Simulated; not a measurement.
# The band structure of WS₂

WS₂ (space group P6̄m2, No. 187), a = 3.215 Å and c = 17.118 Å. The bands below were taken from a PBEsol calculation by the program (a plane-wave cutoff of 420 eV and 12 × 12 × 2 k-points). Dots are the computed points. Zero is the top of the valence band.

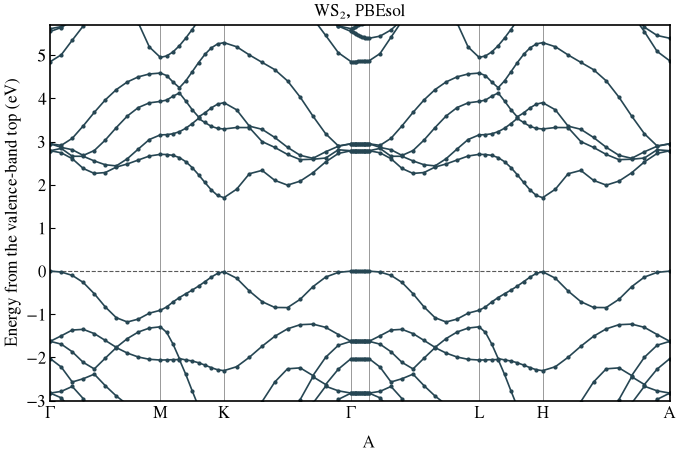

On the lines shown, the highest filled state is at Γ and A, the lowest empty one at K and H. The gap between them is 1.70 eV and indirect; the smallest vertical gap is 1.72 eV, at K and H. PBEsol as a rule gives too small a gap, so the measured one is probably larger. No spin–orbit coupling is included, which for W changes the bands noticeably.

| point | highest filled (eV) | lowest empty (eV) | difference (eV) |
| --- | --- | --- | --- |
| Γ | 0.00 | 2.79 | 2.79 |
| M | −0.91 | 2.70 | 3.61 |
| K | −0.02 | 1.70 | 1.72 |
| A | 0.00 | 2.79 | 2.79 |
| L | −0.91 | 2.70 | 3.61 |
| H | −0.02 | 1.70 | 1.72 |

Run time: 15 s on 4 threads of Arm Neoverse V1, shared host (SCF and bands, PBEsol, WS2, 3 atoms, k-mesh 12×12×2, cutoff 420 eV).
